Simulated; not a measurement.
# Polarisability and absorbance of two-dimensional MnS (model structure)

A sheet has no bulk dielectric constant, so the results for MnS (model structure) are given per area. The structure is a model built here, which may or may not match a known phase.

Program: an electronic-structure code. Level of theory: DFT, PBE+U, plane-wave PAW, default files, scalar-relativistic, independent-particle optical response without local fields. Results are calculated unless marked as measured.

In doubt: warnings of the run leave room for a lower electronic state, so energies may not be the lowest and differences between runs may mislead.

## 1. The starting structure

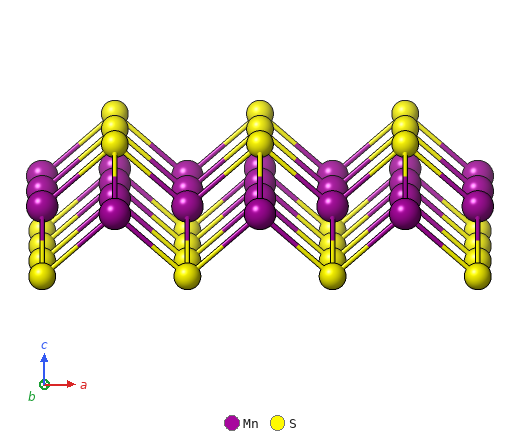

The starting structure, seen nearly edge on (manganese purple, sulfur yellow). 3×3×1 cells are drawn. Some periodic images of atoms are drawn too.

The cell holds 4 atoms: 2 Mn and 2 S. Its edges and angles: a = 3.425 Å, b = 3.425 Å, c = 29.713 Å, α = 90.0°, β = 90.0°, γ = 90.0°. All Se replaced by S in a single layer of MnSe. Vacuum lies along c. The height across the vacuum is the one that the program set for its solve, not the one typed.

## 2. Relaxation

The structure was built or cut out here, so it is relaxed before any spectrum is computed.

This step: DFT, PBE+U, plane-wave PAW, default files, scalar-relativistic, relaxation.

Input file input.yaml:

```yaml
crystal:
  lattice:
    - [3.42495154, 0.0, 0.0]
    - [0.0, 3.42495154, 0.0]
    - [0.0, 0.0, 19.11921781]
  atoms:
    - { symbol: Mn, position: [0.0, 0.5, 0.5], spin: 4.0 }
    - { symbol: Mn, position: [0.5, 0.0, 0.5], spin: 4.0 }
    - { symbol: S, position: [0.0, 0.0, 0.42267903] }
    - { symbol: S, position: [0.5, 0.5, 0.57732097] }
  periodic: [true, true, false]
magnetization:
  spin_polarized: true
kpoints:
  mp_grid: { grid: [8, 8, 1] }
scf:
  occupations: { method: fermi_dirac, width: 0.05 }
hamiltonian:
  xc: pbe
  pseudopotentials: { kind: paw }
  hubbard: [{ species: Mn, l: d, u_eff: 3.9 }]
output:
  forces: true
  stress: true
relax:
  f_tol: 0.02
  max_steps: 50
  cell: {}
```

Started as:

```
$ dft run input.yaml --threads 4 --pin off --max-ram 8192MiB --backend cpu --events-out ev --progress --plain --runs-dir out
```

Numbers of over 12 decimals in the logs are rounded to 6 here.

The program printed:

```text
Warning: crystal.periodic: the lattice vector that does not repeat stood 0.000° off the slab's normal, 19.119 Å along it as the deck builds it. The run solves the slab on a vector along the normal, 29.713 Å long, with every atom where it was (on the deck's vector they left 16.16 Å outside them, and the widest stretch free of ions among them is 1.48 Å). A fractional position that the run reports is one of the run's ce [...]
crystal.periodic: the lattice vector that does not repeat stood 0.000° off the slab's normal, 19.119 Å along it as the deck builds it. The run solves the slab on a vector along the normal, 29.713 Å long, with every atom where it was (on the deck's vector they left 16.16 Å outside them, and the widest stretch free of ions among them is 1.48 Å). A fractional position that the run reports is one of the run's cell, which [...]
Mn: projections on atomic orbitals take those of the free atom [Ne] 3s2 3p6 3d5 4s2, of charge +0.00 (hamiltonian.pseudopotentials.projection_atoms); the dataset's partial waves leave at most 9.0e-7 of an orbital's norm unspanned inside its sphere
S: projections on atomic orbitals take those of the free atom [Ne] 3s2 3p4, of charge +0.00 (hamiltonian.pseudopotentials.projection_atoms); the dataset's partial waves leave at most 1.6e-7 of an orbital's norm unspanned inside its sphere
Engine: dft, x86_64-unknown-linux-gnu
Pseudopotentials: kind: paw
Pseudopotential: Mn, paw, valence charge 15, recommended cutoff 420 eV (normal), Mn.paw
Pseudopotential: S, paw, valence charge 6, recommended cutoff 420 eV (normal), S.paw
Functional definition: PBE
  parameter kappa = 0.804
  parameter beta = 0.066725
  exchange = pbe_x(kappa = kappa, mu = beta*pi^2/3)
  correlation = pbe_c(beta = beta)
Crystal: 4 atoms, lattice volume = 348.545 Å³
Basis set: ecut = 420 eV, 6807 PW (Γ), exchange–correlation on 48×48×400 points (8 copies of the dense FFT grid, shifted against one another)
Bands: 30, of which v1, the nominal top of the filled ones, is band 21 counted from 1 (20 counted from 0)
Symmetry: 16 space group operations
Space group: P4/nmm (ITA 129), of the structure as read, at distance tolerance 7.0e-5 Å
Magnetic group: BNS 129.411 (UNI 1071), of the structure as read, at distance tolerance 7.0e-5 Å
k-points: 15 of 64
Non-local potential: Mn, projectors of the file, l = 0: 3, l = 1: 2, l = 2: 3, l = 3: 1
Non-local potential: S, projectors of the file, l = 0: 2, l = 1: 2, l = 2: 2
PAW form: soft (Blöchl's): semilocal exchange-correlation on the pseudo side does not see the compensation charge
PAW one-centre angular grid: Mn, 590 points (default); XC on 64 Gauss nodes
PAW one-centre angular grid: S, 110 points (default); XC on 64 Gauss nodes
Initial density: superposition of atomic densities (neutral atoms: chi_scale 0, normalization atom)
Starting moments: Σ|m| = 8 μB on 2 of 4 sites
Initial wavefunctions: pseudopotential atomic-orbital guess
Functional: x = pbe(κ = 0.804, μ = 0.219515), c = pbe(β = 0.066725)
SCF iter   1: F=—  HF=-9597.477557 eV  |F-HF|=—  |Δ(HF+E_count)|=         —  Δρ=1.48e-2 (↑1.48e-2 ↓1.26e-2)  dr2=4.11e0  dr2_m=1.85e-1  M=8.163 μB ∫|m|=8.278 μB  β_m=1.00  ethr=3.10e-3  ⟨swp⟩=18.9  Hψ=8093  notcnv=0
preconditioner: auto → none  [metal: Δε(μ)=0.111 eV  Ē_g=9.866 eV  σ=0.050 eV  W_gap=0.48  n_scr=38 (ndim 8)  ℏωp=10.1 eV  f_vac=0.777  D(μ)=2.90/eV (n_scr^D=10)  sad-step TF]
SCF iter   2: F=—  HF=-9597.264632 eV  |F-HF|=—  |Δ(HF+E_count)|=   2.13e-1  Δρ=7.02e-3 (↑6.80e-3 ↓7.02e-3)  dr2=1.92e0  dr2_m=3.32e-3  M=8.141 μB ∫|m|=8.322 μB  β_m=1.00  ethr=3.10e-3  ⟨swp⟩=4.2  Hψ=2000  notcnv=0  defer=57
SCF iter   3: F=—  HF=-9596.881457 eV  |F-HF|=—  |Δ(HF+E_count)|=   3.83e-1  Δρ=3.56e-3 (↑2.62e-3 ↓3.56e-3)  dr2=1.21e-1  dr2_m=1.12e-2  M=8.334 μB ∫|m|=8.495 μB  β_m=1.00  ethr=3.10e-3  ⟨swp⟩=4.1  Hψ=1946  notcnv=0  defer=57
SCF iter   4: F=—  HF=-9596.907106 eV  |F-HF|=—  |Δ(HF+E_count)|=   2.56e-2  Δρ=1.79e-3 (↑1.36e-3 ↓1.79e-3)  dr2=3.80e-2  dr2_m=1.04e-3  M=8.257 μB ∫|m|=8.464 μB  β_m=0.30  ethr=2.89e-4  ⟨swp⟩=4.5  Hψ=2421  notcnv=0  defer=51
SCF iter   5: F=—  HF=-9596.933337 eV  |F-HF|=—  |Δ(HF+E_count)|=   2.62e-2  Δρ=1.09e-3 (↑1.09e-3 ↓1.08e-3)  dr2=8.68e-3  dr2_m=1.60e-3  M=8.253 μB ∫|m|=8.466 μB  β_m=0.30  ethr=9.05e-5  ⟨swp⟩=4.1  Hψ=1807  notcnv=0  defer=51
Mixer restart at iter 5: flushing history
spin-set hold released at iteration 5 (site moments contracting): the magnetisation degrees of freedom join the quasi-Newton model from the next iteration; the mixer history was flushed
SCF iter   6: F=—  HF=-9596.951830 eV  |F-HF|=—  |Δ(HF+E_count)|=   1.85e-2  Δρ=1.66e-3 (↑9.18e-4 ↓1.66e-3)  dr2=8.70e-3  dr2_m=3.94e-3  M=8.189 μB ∫|m|=8.423 μB  β_m=0.65  ethr=2.07e-5  ⟨swp⟩=3.1  Hψ=1667  notcnv=0  defer=51
SCF iter   7: F=—  HF=-9596.980690 eV  |F-HF|=—  |Δ(HF+E_count)|=   2.89e-2  Δρ=1.39e-3 (↑1.34e-3 ↓1.39e-3)  dr2=7.70e-3  dr2_m=4.15e-3  M=8.156 μB ∫|m|=8.403 μB  β_m=0.82  ethr=2.07e-5  ⟨swp⟩=4.2  Hψ=2158  notcnv=0  defer=51
SCF iter   8: F=—  HF=-9597.008271 eV  |F-HF|=—  |Δ(HF+E_count)|=   2.76e-2  Δρ=1.91e-3 (↑5.91e-4 ↓1.91e-3)  dr2=2.30e-2  dr2_m=3.36e-3  M=8.040 μB ∫|m|=8.322 μB  β_m=0.91  ethr=1.83e-5  ⟨swp⟩=3.6  Hψ=2086  notcnv=0  defer=56
SCF iter   9: F=—  HF=-9597.015108 eV  |F-HF|=—  |Δ(HF+E_count)|=   6.84e-3  Δρ=9.09e-4 (↑9.09e-4 ↓7.12e-4)  dr2=2.86e-3  dr2_m=1.71e-3  M=7.994 μB ∫|m|=8.293 μB  β_m=0.80  ethr=1.83e-5  ⟨swp⟩=3.6  Hψ=2267  notcnv=0  defer=55
SCF iter  10: F=—  HF=-9597.016150 eV  |F-HF|=—  |Δ(HF+E_count)|=   1.04e-3  Δρ=6.42e-4 (↑2.56e-4 ↓6.42e-4)  dr2=8.87e-4  dr2_m=5.69e-4  M=7.970 μB ∫|m|=8.279 μB  β_m=0.84  ethr=6.81e-6  ⟨swp⟩=3.4  Hψ=2092  notcnv=0  defer=55
SCF iter  11: F=—  HF=-9597.017661 eV  |F-HF|=—  |Δ(HF+E_count)|=   1.51e-3  Δρ=2.33e-4 (↑2.27e-4 ↓2.33e-4)  dr2=2.35e-4  dr2_m=1.53e-4  M=7.909 μB ∫|m|=8.238 μB  β_m=0.92  ethr=2.11e-6  ⟨swp⟩=3.1  Hψ=1977  notcnv=0  defer=55
SCF iter  12: F=—  HF=-9597.017732 eV  |F-HF|=—  |Δ(HF+E_count)|=   7.16e-5  Δρ=7.49e-5 (↑7.49e-5 ↓5.70e-5)  dr2=4.58e-5  dr2_m=8.46e-6  M=7.894 μB ∫|m|=8.226 μB  β_m=0.84  ethr=5.60e-7  ⟨swp⟩=3.3  Hψ=1837  notcnv=0  defer=58
SCF iter  13: F=—  HF=-9597.017747 eV  |F-HF|=—  |Δ(HF+E_count)|=   1.44e-5  Δρ=4.11e-5 (↑4.11e-5 ↓3.91e-5)  dr2=6.29e-6  dr2_m=4.01e-6  M=7.902 μB ∫|m|=8.232 μB  β_m=0.75  ethr=1.09e-7  ⟨swp⟩=3.7  Hψ=1986  notcnv=0  defer=58
[...]
atom   3  S      0.00000000     0.00000000    -0.00508427
  atom   4  S      0.00000000     0.00000000     0.00508427
  max |Σ_I F_I| component: 4.25e-17 eV/Å
--- 2D stress c σ (N/m, compression-positive) ---
        0.028038       0.000000       0.000000
        0.000000       0.028038       0.000000
        0.000000       0.000000       0.000000
  P = ½ c Tr σ = 0.0280 N/m
Occupation matrices written to <dir>
--- The result so far, ahead of a search for a lower minimum behind the relaxation; the run's own can be another ---
--- Relaxed structure (11 steps of the walk, 11 accepted, 2 SCFs on fresh bases) ---
  F+E_penalty+E_count = -9601.60526759 eV   max|allowed force component| = 5.084e-3 eV/Å   (the final SCF, on the basis selected at the relaxed cell)
  cell:  # Å, volume = 595.0566 Å³
    - [4.475112, 0, 0.0]
    - [0, 4.475112, 0.0]
    - [0.0, 0.0, 29.713266]
  atoms:
    - { symbol: Mn, position: [0, 0.5, 0.321729] }
    - { symbol: Mn, position: [0.5, 0, 0.321729] }
    - { symbol: S, position: [0, 0, 0.282834] }
    - { symbol: S, position: [0.5, 0.5, 0.360623] }
--- Search for a lower minimum behind the relaxation: the rows below count on from the relaxation's ---
SCF iter   1: F=—  HF=-9601.027744 eV  |F-HF|=—  |Δ(HF+E_count)|=         —  Δρ=2.18e-2 (↑2.18e-2 ↓1.75e-2)  dr2=2.58e0  dr2_m=1.77e0  M=10.000 μB ∫|m|=10.000 μB  β_m=1.00  ethr=3.10e-3  ⟨swp⟩=15.8  Hψ=6457  notcnv=0
preconditioner: auto → Resta (q_TF=auto, 1.754 Å⁻¹)  ε∞=1.8  [insulator: Δε(μ)=1.456 eV  Ē_g=8.617 eV  σ=0.050 eV  W_gap=1.00  n_scr=52 (ndim 8)  ℏωp=7.8 eV  f_vac=0.800  D(μ)=0.00/eV (n_scr^D=0)  ε∞_Penn≈1.8  vacuum switching on, ρ_ref=5.4e-3 e/Å³]
spin=Collinear: Resta preconditioning applied to the charge; magnetization (m = ρ↑ − ρ↓) channel mixes plain (no charge-response kernel on spin).
SCF iter   2: F=—  HF=-9600.593938 eV  |F-HF|=—  |Δ(HF+E_count)|=   4.34e-1  Δρ=4.73e-3 (↑4.09e-3 ↓4.73e-3)  dr2=7.04e-1  dr2_m=2.28e-3  M=10.000 μB ∫|m|=10.000 μB  β_m=1.00  ethr=3.10e-3  ⟨swp⟩=3.0  Hψ=1896  notcnv=0  defer=40
SCF iter   3: F=—  HF=-9601.054540 eV  |F-HF|=—  |Δ(HF+E_count)|=   4.61e-1  Δρ=1.97e-3 (↑1.74e-3 ↓1.97e-3)  dr2=6.87e-2  dr2_m=4.94e-4  M=10.000 μB ∫|m|=10.000 μB  β_m=1.00  ethr=1.68e-3  ⟨swp⟩=3.2  Hψ=1755  notcnv=0  defer=40
SCF iter   4: F=—  HF=-9601.343993 eV  |F-HF|=—  |Δ(HF+E_count)|=   2.89e-1  Δρ=8.50e-4 (↑8.50e-4 ↓5.96e-4)  dr2=9.59e-3  dr2_m=2.82e-4  M=10.000 μB ∫|m|=10.001 μB  β_m=1.00  ethr=1.64e-4  ⟨swp⟩=3.5  Hψ=2074  notcnv=0  defer=41
SCF iter   5: F=—  HF=-9601.476876 eV  |F-HF|=—  |Δ(HF+E_count)|=   1.33e-1  Δρ=4.74e-4 (↑2.97e-4 ↓4.74e-4)  dr2=2.35e-3  dr2_m=2.71e-4  M=10.000 μB ∫|m|=10.001 μB  β_m=1.00  ethr=2.28e-5  ⟨swp⟩=2.8  Hψ=1864  notcnv=0  defer=40
SCF iter   6: F=—  HF=-9601.538684 eV  |F-HF|=—  |Δ(HF+E_count)|=   6.18e-2  Δρ=2.77e-4 (↑2.77e-4 ↓1.15e-4)  dr2=2.78e-4  dr2_m=1.57e-4  M=10.000 μB ∫|m|=10.001 μB  β_m=1.00  ethr=5.59e-6  ⟨swp⟩=2.4  Hψ=1730  notcnv=0  defer=40
SCF iter   7: F=—  HF=-9601.570890 eV  |F-HF|=—  |Δ(HF+E_count)|=   3.22e-2  Δρ=9.29e-5 (↑9.29e-5 ↓5.61e-5)  dr2=5.36e-5  dr2_m=1.81e-5  M=10.000 μB ∫|m|=10.001 μB  β_m=1.00  ethr=6.62e-7  ⟨swp⟩=2.6  Hψ=1682  notcnv=0  defer=40
SCF iter   8: F=—  HF=-9601.587866 eV  |F-HF|=—  |Δ(HF+E_count)|=   1.70e-2  Δρ=4.30e-5 (↑2.08e-5 ↓4.30e-5)  dr2=8.43e-6  dr2_m=3.26e-6  M=10.000 μB ∫|m|=10.001 μB  β_m=0.30  ethr=1.28e-7  ⟨swp⟩=2.8  Hψ=1710  notcnv=0  defer=40
Mixer restart at iter 8: flushing history
spin-set hold released at iteration 8 (site moments contracting): the magnetisation degrees of freedom join the quasi-Newton model from the next iteration; the mixer history was flushed
SCF iter   9: F=—  HF=-9601.596644 eV  |F-HF|=—  |Δ(HF+E_count)|=   8.78e-3  Δρ=5.78e-5 (↑5.78e-5 ↓4.83e-5)  dr2=1.25e-6  dr2_m=1.50e-5  M=10.000 μB ∫|m|=10.001 μB  β_m=0.65  ethr=2.01e-8  ⟨swp⟩=3.1  Hψ=1837  notcnv=0  defer=40
SCF iter  10: F=—  HF=-9601.605274 eV  |F-HF|=—  |Δ(HF+E_count)|=   8.63e-3  Δρ=5.76e-5 (↑2.74e-5 ↓5.76e-5)  dr2=2.79e-5  dr2_m=2.21e-6  M=10.000 μB ∫|m|=10.001 μB  β_m=0.61  ethr=2.98e-9  ⟨swp⟩=4.0  Hψ=2595  notcnv=0  defer=40
SCF iter  11: F=—  HF=-9601.605269 eV  |F-HF|=—  |Δ(HF+E_count)|=   5.55e-6  Δρ=4.38e-5 (↑4.38e-5 ↓9.78e-6)  dr2=6.86e-6  dr2_m=3.70e-6  M=10.000 μB ∫|m|=10.001 μB  β_m=0.59  ethr=2.98e-9  ⟨swp⟩=3.5  Hψ=1952  notcnv=0  defer=40
SCF iter  12: F=—  HF=-9601.605268 eV  |F-HF|=—  |Δ(HF+E_count)|=   1.14e-6  Δρ=2.06e-5 (↑2.06e-5 ↓6.23e-6)  dr2=9.11e-7  dr2_m=9.17e-7  M=10.000 μB ∫|m|=10.001 μB  β_m=0.73  ethr=2.98e-9  ⟨swp⟩=3.1  Hψ=1762  notcnv=0  defer=40
SCF iter  13: F=-9601.605268 eV  HF=-9601.605268 eV  |F-HF|=7.82e-8  |Δ(HF+E_count)|=   1.76e-7  Δρ=3.85e-6 (↑3.85e-6 ↓1.47e-6)  dr2=9.70e-8  dr2_m=3.23e-8  M=10.000 μB ∫|m|=10.001 μB  ethr=2.38e-10  ⟨swp⟩=2.3  Hψ=2946  notcnv=0
SCF 1 converged in 13 iterations: F = -9601.605268 eV  dr2 = 9.70e-8
a single-point calculation of the run's input, under the relaxation's own `scf.mixing.negative_modes` where the relaxation goes by `scf.lower_state_search: light` itself or types `scf.max_iter`, was made at the relaxed geometry, from the atoms, in 13 SCF iterations in all. It converged +0.0 meV from the relaxation's final energy, with moments (4.42, 4.42, 0.08, 0.08 Bohr magnetons, atom by atom), which does not count as lower, and the relaxation's result stands. No further magnetic order was relaxed to its end, and one can end lower (see `relax.adjacent_minimum`). Of at least 1 other set(s) of starting moments it isn't known whether they lead lower.
SCF converged after 6 iterations
Magnetization: 10.0000 μB (26.0000 up, 16.0000 down)
Absolute magnetization: 10.0006 μB (∫|ρ↑−ρ↓|, with the PAW one-centre terms)
Spin contamination: 0.0235 ħ² per cell (⟨S²⟩ above its minimum at these occupations)
Per-site moments (μB) at R_I (Å): [(4.423065, 1.038835), (4.423065, 1.038835), (0.078906, 1.038835), (0.078906, 1.038835)]
Free energy (F): -9601.605268 eV
Harris-Foulkes:  -9601.605268 eV  (|F-HF|=1.00e-10)
Internal energy: -9601.605268 eV  (E = F + TS)
E sigma→0 (E₀):  -9601.605268 eV
Fermi energy:    -4.815841 eV
--- Per-component energies (eV) ---
  E_band       = -1261.352838
  E_kinetic    = 804.876271
  E_local      = -57245.833449  (includes V_loc(G=0)·N_el)
  E_nonlocal   = 562.436653
  E_hartree    = 27858.335220
  E_xc         = -413.810570
  E_vxc        = -455.189871  (∫ρ·V_xc dr)
  E_hubbard    = 1.055696  (on-site DFT+U / exact-exchange correction)
  E_vhub       = -18.350171  (the Hubbard potential's part of the band-sum identity)
  E_paw        = -3813.755661  (= ΣΔE_a)
  E_vpaw       = -625.962238  (= ΣTr[D̂ρ^β])
  E_aug_tail   = -0.000016  (compensation charges beyond the density's cutoff)
  E_ewald      = 22645.090588
  E_smearing   = -0.000000  (= −TS)
  E_closure    = 0.000000  (closes the sum)
  Σ components = -9601.605268   (vs F -9601.605268, Δ=0.00e0)
--- Forces (eV/Å), atoms counted from 1 ---
  atom   1  Mn     0.00000000     0.00000000     0.00000000
  atom   2  Mn     0.00000000     0.00000000    -0.00000000
  atom   3  S      0.00000000     0.00000000    -0.00508427
  atom   4  S      0.00000000     0.00000000     0.00508427
  max |Σ_I F_I| component: 4.25e-17 eV/Å
--- 2D stress c σ (N/m, compression-positive) ---
        0.028038       0.000000       0.000000
        0.000000       0.028038       0.000000
        0.000000       0.000000       0.000000
  P = ½ c Tr σ = 0.0280 N/m
--- Relaxed structure (11 steps of the walk, 11 accepted, 2 SCFs on fresh bases) ---
  F+E_penalty+E_count = -9601.60526759 eV   max|allowed force component| = 5.084e-3 eV/Å   (the final SCF, on the basis selected at the relaxed cell)
  cell:  # Å, volume = 595.0566 Å³
    - [4.475112, 0, 0.0]
    - [0, 4.475112, 0.0]
    - [0.0, 0.0, 29.713266]
  atoms:
    - { symbol: Mn, position: [0, 0.5, 0.321729] }
    - { symbol: Mn, position: [0.5, 0, 0.321729] }
    - { symbol: S, position: [0, 0, 0.282834] }
    - { symbol: S, position: [0.5, 0.5, 0.360623] }
```

It took 83 s on 4 threads of Intel Xeon Platinum 8488C (Sapphire Rapids), shared host; peak memory 1.3 GiB.

With the open boundary the program solves in a cell lengthened to 29.7 Å along the normal; volumes below are of that cell.

The steps of the relaxation:

| step | energy less that of the first step (eV) | largest force component (eV/Å) | volume (Å³) |
| --- | --- | --- | --- |
| 1 | 0.0000 | 2.5264 | 348.55 |
| 2 | -1.6500 | 1.8742 | 383.58 |
| 3 | -3.0084 | 0.1582 | 420.03 |
| 4 | -3.7291 | 0.0728 | 458.55 |
| 5 | -4.0882 | 0.1156 | 497.37 |
| 6 | -4.1474 | 0.0646 | 521.90 |
| 7 | -4.1481 | 0.0177 | 520.79 |
| 8* | -4.3940 | 0.0305 | 520.79 |
| 9 | -4.5108 | 0.0099 | 546.67 |
| 10 | -4.5810 | 0.0557 | 584.87 |
| 11 | -4.5837 | 0.0295 | 593.57 |
| 12 | -4.5839 | 0.0056 | 595.06 |
| 13* | -4.5875 | 0.0051 | 595.06 |
| 13* | -4.5875 | 0.0051 | 595.06 |

Relaxation steps marked * repeat the geometry before them on a plane-wave basis chosen anew for their cell, so energy and pressure can jump there.

The run keeps the 16 symmetry operations that it works with, so distortions that break them were not tested.

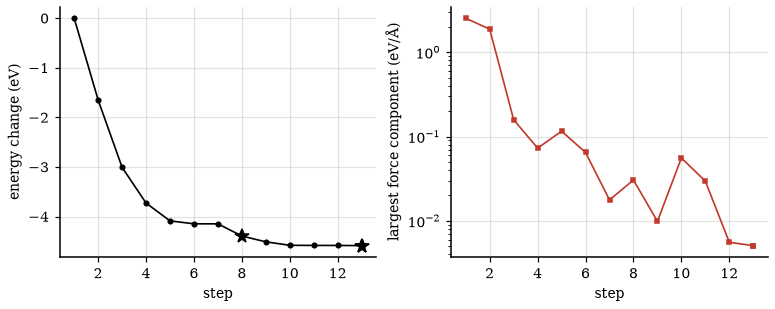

Energy and largest force along the relaxation. Stars mark steps on a basis chosen anew.

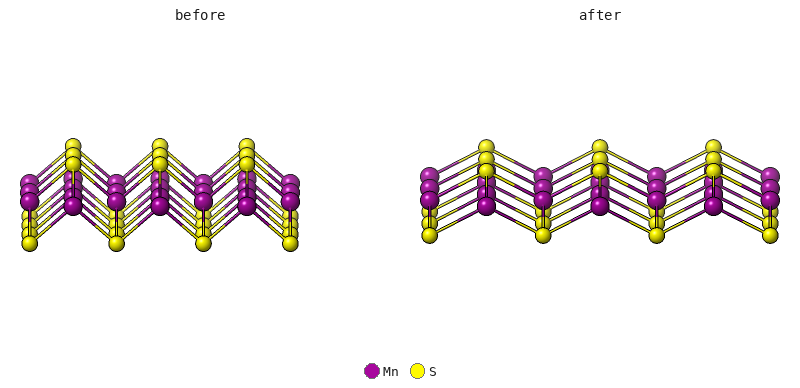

Before and after, at one scale.

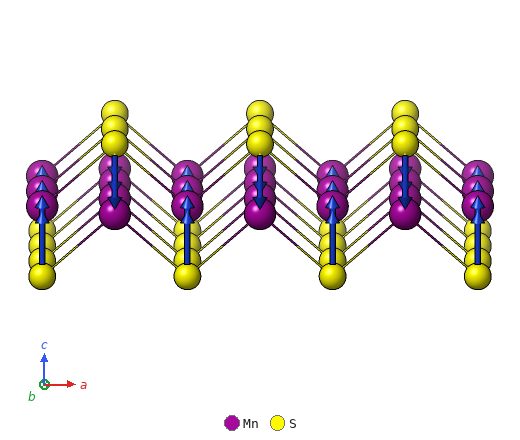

Displacements in the relaxation, exaggerated, measured against the changing cell; the longest in the cell stands for 0.32 Å. 3×3×1 cells are drawn. Some periodic images of atoms are drawn too.

| cell as run | before | after | change |
| --- | --- | --- | --- |
| a (Å) | 3.425 | 4.475 | +30.7 % |
| b (Å) | 3.425 | 4.475 | +30.7 % |

The atoms that moved most (Å, along periodic axes as changes of fractional coordinates times the final cell, across vacuum about the mean position):

| atom | dx | dy | dz | length |
| --- | --- | --- | --- | --- |
| S3 | 0.000 | 0.000 | 0.323 | 0.323 |
| S4 | 0.000 | 0.000 | -0.323 | 0.323 |

The relaxed structure:

```cif
data_structure
_symmetry_space_group_name_H-M 'P 1'
_symmetry_Int_Tables_number 1
_cell_length_a 4.4751
_cell_length_b 4.4751
_cell_length_c 29.7133
_cell_angle_alpha 90.000
_cell_angle_beta 90.000
_cell_angle_gamma 90.000
_cell_volume 595.06
loop_
_atom_site_label
_atom_site_type_symbol
_atom_site_fract_x
_atom_site_fract_y
_atom_site_fract_z
_atom_site_occupancy
Mn1 Mn 0.00000 0.50000 0.32173 1
Mn2 Mn 0.50000 0.00000 0.32173 1
S3 S 0.00000 0.00000 0.28283 1
S4 S 0.50000 0.50000 0.36062 1
```

The relaxation ends with a largest force component of 0.0051 eV/Å.

(Continued in part 2 of 2.)

[Logs are printed without paths, hosts, clocks, repeated set-up lines and the standing remarks that a program may print on its own settings, such as how far it seeks lower states.]

[Hosts, paths, dates, database ids (printed as entryN), source tags and the programs' standing remarks are cut or masked in the printed files.]
